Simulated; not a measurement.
# C₄H₆O₃: one molecule under many settings

How do the results and run time of C₄H₆O₃ respond when the settings are drawn wide?

Program: an electronic-structure code, Gaussian basis. Level of theory: the settings change from run to run. These are calculated values, not measurements.

## (1) The geometry

An earlier PBE0-D4 in a triple-zeta def2 set relaxation fixed the geometry.

SMILES `CC1COC(=O)O1`, 13 atoms, charge 0, spin multiplicity 1.

Atoms are counted from 1 here; the program's logs count them from 0.

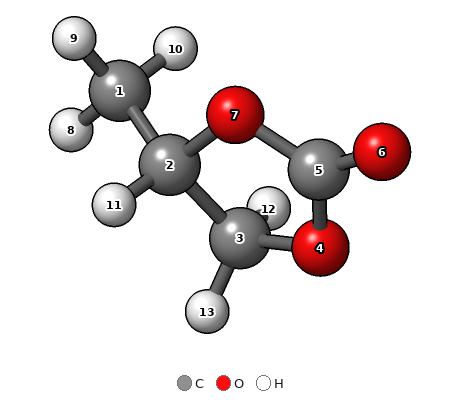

The geometry (carbon grey, oxygen red, hydrogen white); atoms are numbered from 1 in the order of the file.

## (2) CCSD(T)/def2-TZVP

This run has unrestricted orbitals, atoms shaken by 0.08 Å, 4 DIIS vectors.

Contents of in.yaml:

```yaml
crystal:
  periodic: [false, false, false]
  atoms:
    - {symbol: C, position_ang: [0.341868, -1.623281, 0.284314]}
    - {symbol: C, position_ang: [0.221673, -0.189735, 0.371758]}
    - {symbol: C, position_ang: [0.425032, 0.563840, -0.968530]}
    - {symbol: O, position_ang: [-0.463588, 1.808651, -0.493026]}
    - {symbol: C, position_ang: [-1.197318, 1.517901, 0.678382]}
    - {symbol: O, position_ang: [-1.721642, 2.283010, 1.033247]}
    - {symbol: O, position_ang: [-0.754403, 0.570596, 1.045334]}
    - {symbol: H, position_ang: [1.178349, -2.088774, -0.438642]}
    - {symbol: H, position_ang: [0.360955, -2.013398, 1.224886]}
    - {symbol: H, position_ang: [-0.983077, -1.955102, -0.329002]}
    - {symbol: H, position_ang: [1.208419, 0.073628, 0.857641]}
    - {symbol: H, position_ang: [-0.167617, 0.042594, -1.682501]}
    - {symbol: H, position_ang: [1.352968, 0.871133, -1.272375]}
basis:
  gaussian: {orbitals: def2-TZVP}
magnetization: {spin_polarized: true, initial_magnetization: 0}
hamiltonian: {xc: {name: HF}}
correlation: {method: ccsd_t, diis_vectors: 4}
```

Command:

```bash
dft run in.yaml --threads 2 --pin off --events-out ev --progress --plain --max-ram 32768MiB --backend cuda --devices 0, --max-vram 18GiB
```

The log of the run:

```text
Functional definition: HF
  name "HF"
  cite "Fock, Z. Phys. 61, 126 (1930) doi:10.1007/BF01340294"
  parent pbe
  exchange = exact_x
  correlation = 0
1731 factors; integrals over basis functions are off by at most 9.5e-4 eV
mean field evaluation 1: about -10319.2774 eV, gradient 3.6e1 eV
mean field evaluation 2: about -10319.2845 eV, gradient 3.6e1 eV
mean field evaluation 4: about -10324.4710 eV, gradient 3.9e0 eV
mean field evaluation 8: about -10324.5613 eV, gradient 1.2e-1 eV
mean field evaluation 16: about -10324.5448 eV, gradient 1.4e0 eV
mean field -10324.56148487 eV, -379.4206363297 hartree, gradient 1.3e-6 eV, S^2 0.000000; 0 other end points of the search recorded, 0 dependent functions left out
7 core orbitals not correlated: weight in the atoms' cores, before any rotation towards them, 1.000 or more for the frozen orbitals, at most 0.000 for the correlated occupied ones
reference -10324.56148487 eV, -379.4206363297 hartree; 20, 20 occupied and 226, 226 virtual orbitals, 1731 factors
second order -35.77652496 eV of doubles, -0.00000000 eV of singles
cycle   1  -35.63264466 eV  change    1.4e-1 eV  update   1.3e-1
cycle   2  -36.50393749 eV  change   -8.7e-1 eV  update   3.9e-2
cycle   3  -36.70609091 eV  change   -2.0e-1 eV  update   2.0e-2
cycle   4  -36.69815603 eV  change    7.9e-3 eV  update   5.1e-3
cycle   5  -36.69389351 eV  change    4.3e-3 eV  update   2.3e-3
cycle   6  -36.69562550 eV  change   -1.7e-3 eV  update   7.2e-4
cycle   7  -36.69409456 eV  change    1.5e-3 eV  update   3.0e-4
cycle   8  -36.69448489 eV  change   -3.9e-4 eV  update   1.3e-4
cycle   9  -36.69455369 eV  change   -6.9e-5 eV  update   5.3e-5
cycle  10  -36.69461542 eV  change   -6.2e-5 eV  update   2.4e-5
cycle  11  -36.69465375 eV  change   -3.8e-5 eV  update   1.1e-5
perturbative correction -1.51477756 eV, -0.0556670487 hartree
Total energy: -10362.77091617 eV, -380.8248070310 hartree
```

Wall time 16 s (1 × H100 (card shared with other runs) with 2 threads of AMD EPYC 7R13, shared host); peak host memory 0.85 GiB.

⟨S²⟩ 0.000, T1 0.013.

## (3) SPW92/cc-pVTZ

Set apart from the defaults: the search for lower states set to light.

Contents of in.yaml:

```yaml
crystal:
  periodic: [false, false, false]
  atoms:
    - {symbol: C, position_ang: [0.212710, -1.649409, 0.202246]}
    - {symbol: C, position_ang: [0.394321, -0.164473, 0.349980]}
    - {symbol: C, position_ang: [0.347473, 0.628133, -0.950374]}
    - {symbol: O, position_ang: [-0.353615, 1.809812, -0.593493]}
    - {symbol: C, position_ang: [-1.028164, 1.598625, 0.556913]}
    - {symbol: O, position_ang: [-1.803796, 2.357662, 1.032394]}
    - {symbol: O, position_ang: [-0.693989, 0.404382, 1.083566]}
    - {symbol: H, position_ang: [1.038050, -2.069205, -0.378123]}
    - {symbol: H, position_ang: [0.200172, -2.136594, 1.177781]}
    - {symbol: H, position_ang: [-0.724469, -1.871444, -0.312080]}
    - {symbol: H, position_ang: [1.312394, 0.058080, 0.905240]}
    - {symbol: H, position_ang: [-0.212490, 0.100229, -1.729241]}
    - {symbol: H, position_ang: [1.331904, 0.899503, -1.330010]}
basis:
  gaussian: {orbitals: cc-pVTZ}
hamiltonian: {xc: {name: SPW92}}
scf: {lower_state_search: light}
output: {forces: true}
```

Same command.

The log of the run, shortened:

```text
Functional definition: SPW92
  name "SPW92"
  cite "Dirac, Proc. Camb. Phil. Soc. 26, 376 (1930) doi:10.1017/S0305004100016108"
  cite "Slater, Phys. Rev. 81, 385 (1951) doi:10.1103/PhysRev.81.385"
  cite "Perdew & Wang, Phys. Rev. B 45, 13244 (1992) doi:10.1103/PhysRevB.45.13244"
[...]
1517 factors; their error is unknown
[...]
mean field -10308.80983800 eV, -378.8417739843 hartree, gradient 3.9e-5 eV, S^2 0.000000; 0 other end points of the search recorded, 0 dependent functions left out
[...]
reference -10308.80987148 eV, -378.8417752146 hartree; 27, 27 occupied and 267, 267 virtual orbitals, 1517 factors
Total energy: -10308.80987148 eV, -378.8417752146 hartree
Atom 0 at     0.212710    -1.649409     0.202246 Å, force     0.087319     0.583514     0.042994 eV/Å
Atom 1 at     0.394321    -0.164473     0.349980 Å, force    -0.363986    -0.213503    -0.262757 eV/Å
[...]
Atom 3 at    -0.353615     1.809812    -0.593493 Å, force     0.144331    -0.066033    -0.146722 eV/Å
Atom 4 at    -1.028164     1.598625     0.556913 Å, force     0.134345    -0.131711    -0.098509 eV/Å
Atom 5 at    -1.803796     2.357662     1.032394 Å, force    -0.298247     0.297039     0.182210 eV/Å
Atom 6 at    -0.693989     0.404382     1.083566 Å, force     0.123847    -0.222415    -0.017126 eV/Å
Atom 7 at     1.038050    -2.069205    -0.378123 Å, force     0.215148    -0.115627    -0.152328 eV/Å
Atom 8 at     0.200172    -2.136594     1.177781 Å, force    -0.000624    -0.126957     0.262726 eV/Å
Atom 9 at    -0.724469    -1.871444    -0.312080 Å, force    -0.263044    -0.029683    -0.151951 eV/Å
Atom 10 at     1.312394     0.058080     0.905240 Å, force     0.282934     0.068928     0.176004 eV/Å
Atom 11 at    -0.212490     0.100229    -1.729241 Å, force    -0.188630    -0.203162    -0.231213 eV/Å
Atom 12 at     1.331904     0.899503    -1.330010 Å, force     0.305547     0.065735    -0.114484 eV/Å
Dipole moment:     0.712305    -0.770140    -0.410840 e Å
```

Wall time 7 s (1 × H100 (card shared with other runs) with 2 threads of AMD EPYC 7R13, shared host); peak host memory 0.79 GiB.

Largest force 0.592 eV/Å, dipole 5.41 D.

## (4) wB97X-V/aug-cc-pVDZ

Options: multiplicity 3, finite nuclei.

Edit in.yaml of step 3 so:

```diff
@@ -17,5 +17,4 @@
 basis:
-  gaussian: {orbitals: cc-pVTZ}
-hamiltonian: {xc: {name: SPW92}}
-scf: {lower_state_search: light}
-output: {forces: true}
+  gaussian: {orbitals: aug-cc-pVDZ, nuclear_model: gaussian}
+magnetization: {spin_polarized: true, initial_magnetization: 2}
+hamiltonian: {xc: {name: wB97X-V}}
```

Command:

```bash
dft run in.yaml --threads 2 --pin off --events-out ev --progress --plain --max-ram 32768MiB --backend cpu
```

The log of the run, shortened:

```text
Functional definition: wB97X-V
  name "wB97X-V"
  cite "Mardirossian & Head-Gordon, Phys. Chem. Chem. Phys. 16, 9904 (2014) doi:10.1039/C3CP54374A"
  cite "Becke, J. Chem. Phys. 107, 8554 (1997) doi:10.1063/1.475007"
  cite "Vydrov & Van Voorhis, J. Chem. Phys. 133, 244103 (2010) doi:10.1063/1.3521275"
[...]
      + integral(e_c_pw_opposite_spin*poly(b97_u_opposite, cos0, cos1)) + vv10(b, c)
1809 factors; their error is unknown
823 factors; integrals over basis functions are off by at most 1.7e-6 eV
[...]
mean field -10378.84784684 eV, -381.4156233355 hartree, gradient 4.6e-6 eV, S^2 2.005819; 6 other end points of the search recorded, 0 dependent functions left out
reference -10378.84784457 eV, -381.4156232523 hartree; 28, 26 occupied and 187, 189 virtual orbitals, 1809 factors
Total energy: -10378.84784457 eV, -381.4156232523 hartree
```

Run time: 2 min. Hardware: 2 threads of AMD EPYC 7R13, shared host; peak memory 1.7 GiB.

⟨S²⟩ 2.006.

## (5) HSE06/6-31++G**

This run has charge -1, multiplicity 2, coordinates scaled by 0.92.

Contents of in.yaml:

```yaml
crystal:
  periodic: [false, false, false]
  atoms:
    - {symbol: C, position_ang: [0.195693, -1.517456, 0.186067]}
    - {symbol: C, position_ang: [0.362775, -0.151315, 0.321982]}
    - {symbol: C, position_ang: [0.319675, 0.577882, -0.874344]}
    - {symbol: O, position_ang: [-0.325326, 1.665027, -0.546014]}
    - {symbol: C, position_ang: [-0.945911, 1.470735, 0.512360]}
    - {symbol: O, position_ang: [-1.659492, 2.169049, 0.949803]}
    - {symbol: O, position_ang: [-0.638469, 0.372032, 0.996881]}
    - {symbol: H, position_ang: [0.955006, -1.903669, -0.347873]}
    - {symbol: H, position_ang: [0.184158, -1.965667, 1.083559]}
    - {symbol: H, position_ang: [-0.666512, -1.721729, -0.287114]}
    - {symbol: H, position_ang: [1.207403, 0.053434, 0.832821]}
    - {symbol: H, position_ang: [-0.195491, 0.092211, -1.590902]}
    - {symbol: H, position_ang: [1.225352, 0.827543, -1.223609]}
basis:
  gaussian: {orbitals: "6-31++G**"}
total_charge: -1
magnetization: {spin_polarized: true, initial_magnetization: 1}
hamiltonian: {xc: {name: HSE06}}
```

Same command.

The log of the run, shortened:

```text
Functional definition: HSE06
  name "HSE06"
  cite "Heyd, Scuseria & Ernzerhof, J. Chem. Phys. 118, 8207 (2003) doi:10.1063/1.1564060"
  cite "Krukau, Vydrov, Izmaylov & Scuseria, J. Chem. Phys. 125, 224106 (2006) doi:10.1063/1.2404663"
  cite "Heyd & Scuseria, J. Chem. Phys. 120, 7274 (2004) doi:10.1063/1.1668634"
  cite "Ernzerhof & Perdew, J. Chem. Phys. 109, 3313 (1998) doi:10.1063/1.476928"
  cite "Perdew, Burke & Ernzerhof, Phys. Rev. Lett. 77, 3865 (1996) doi:10.1103/PhysRevLett.77.3865"
  parent pbe
[...]
  # The whole range is PBE's own exchange, as in plane waves. The composition of these papers is wPBEh.
[...]
1646 factors; their error is unknown
157 factors; integrals over basis functions are off by at most 5.3e-7 eV
[...]
mean field -10371.57701512 eV, -381.1484251981 hartree, gradient 1.4e-5 eV, S^2 0.750061; 9 other end points of the search recorded, 0 dependent functions left out
reference -10371.57706293 eV, -381.1484269552 hartree; 28, 27 occupied and 141, 142 virtual orbitals, 1646 factors
Total energy: -10371.57706293 eV, -381.1484269552 hartree
```

Wall time 25 s (2 threads of AMD EPYC 7R13, shared host); peak memory 0.83 GiB.

⟨S²⟩ 0.750.

## (6) r2SCANh/6-31G

Options: high accuracy.

Contents of in.yaml:

```yaml
crystal:
  periodic: [false, false, false]
  atoms:
    - {symbol: C, position_ang: [0.212710, -1.649409, 0.202246]}
    - {symbol: C, position_ang: [0.394321, -0.164473, 0.349980]}
    - {symbol: C, position_ang: [0.347473, 0.628133, -0.950374]}
    - {symbol: O, position_ang: [-0.353615, 1.809812, -0.593493]}
    - {symbol: C, position_ang: [-1.028164, 1.598625, 0.556913]}
    - {symbol: O, position_ang: [-1.803796, 2.357662, 1.032394]}
    - {symbol: O, position_ang: [-0.693989, 0.404382, 1.083566]}
    - {symbol: H, position_ang: [1.038050, -2.069205, -0.378123]}
    - {symbol: H, position_ang: [0.200172, -2.136594, 1.177781]}
    - {symbol: H, position_ang: [-0.724469, -1.871444, -0.312080]}
    - {symbol: H, position_ang: [1.312394, 0.058080, 0.905240]}
    - {symbol: H, position_ang: [-0.212490, 0.100229, -1.729241]}
    - {symbol: H, position_ang: [1.331904, 0.899503, -1.330010]}
basis:
  gaussian: {orbitals: 6-31G}
hamiltonian: {xc: {name: r2SCANh}}
accuracy: high
```

The command is unchanged.

The log of the run, shortened:

```text
Functional definition: r2SCANh
  name "r2SCANh"
  cite "Bursch, Neugebauer, Ehlert & Grimme, J. Chem. Phys. 156, 134105 (2022) doi:10.1063/5.0086040"
  cite "Furness, Kaplan, Ning, Perdew & Sun, J. Phys. Chem. Lett. 11, 8208 (2020) doi:10.1021/acs.jpclett.0c02405"
  cite "Furness, Kaplan, Ning, Perdew & Sun, J. Phys. Chem. Lett. 11, 9248 (2020) doi:10.1021/acs.jpclett.0c03077"
  parent r2scan
[...]
1963 factors; integrals over basis functions are off by at most 3.3e-9 eV
[...]
mean field -10377.06010673 eV, -381.3499250985 hartree, gradient 3.6e-8 eV, S^2 0.000000; 0 other end points of the search recorded, 0 dependent functions left out
reference -10377.06010719 eV, -381.3499251153 hartree; 27, 27 occupied and 48, 48 virtual orbitals, 1963 factors
Total energy: -10377.06010719 eV, -381.3499251153 hartree
```

It took 9 s on 2 threads of AMD EPYC 7R13, shared host; peak memory 0.37 GiB.

(Continued in part 2 of 2.)
